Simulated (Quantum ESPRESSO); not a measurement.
# The K absorption edge of K with and without a core hole

K in the cubic space group Fm3̄m, with a = 6.784 Å. The potassium K edge was computed with LDA in Quantum ESPRESSO's XSpectra, from dipole transitions into the empty bands. The lines are broadened by a Lorentzian of 0.4 eV half width that widens to 1.75 eV at 25 eV.

Both curves are for the same site and scaled to the same mean over the first 20 eV, so a change of the whole doesn't show. Each counts energy from its own Fermi level.

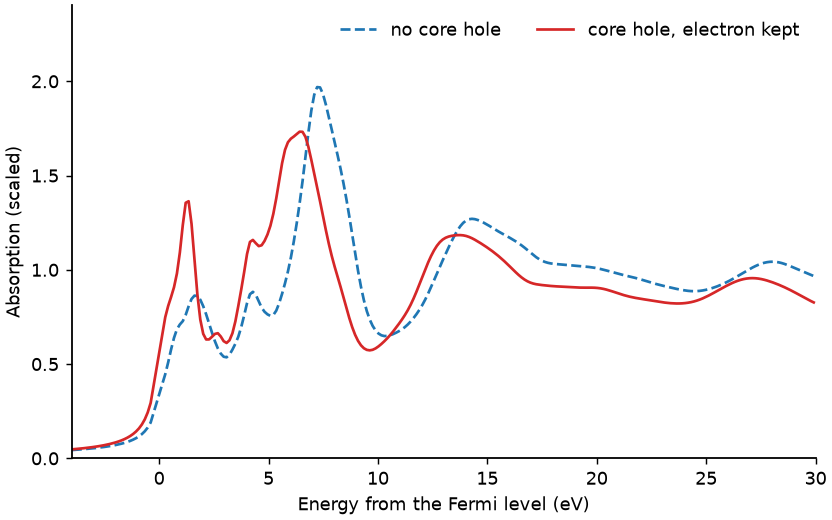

With the hole, the first 6 eV of the scaled curve hold 38 % more weight than without it. Point by point the curves differ by up to 36 % of the greatest height. One expects this: the hole pulls the empty states of its own atom down. The cell is small for a core hole: its images are 6.8 Å away. This is not the usual form of K, which has the space group Im3̄m.

Measured cost of the runs behind these results (LDA, K, cutoff 46 Ry), all on 4 MPI ranks of Intel Xeon Platinum 8259CL at 2.50GHz (Skylake/Cascade Lake), shared host:

| program | run | atoms | k-mesh | core hole | wall time |
| --- | --- | --- | --- | --- | --- |
| Quantum ESPRESSO's pw.x | SCF | 1 | 7×7×7 | – | 8 s |
| Quantum ESPRESSO's xspectra.x | absorption spectrum | 1 | 8×8×8 | – | 97 s |
| Quantum ESPRESSO's pw.x | SCF | 4 | 4×4×4 | XCH | 46 s |
| Quantum ESPRESSO's xspectra.x | absorption spectrum | 4 | 5×5×5 | XCH | 5.3 min |

Each time is that of one step. Some steps read the files of earlier runs, which need not all be listed here.

[This study's Quantum ESPRESSO runs used version 7.5.]
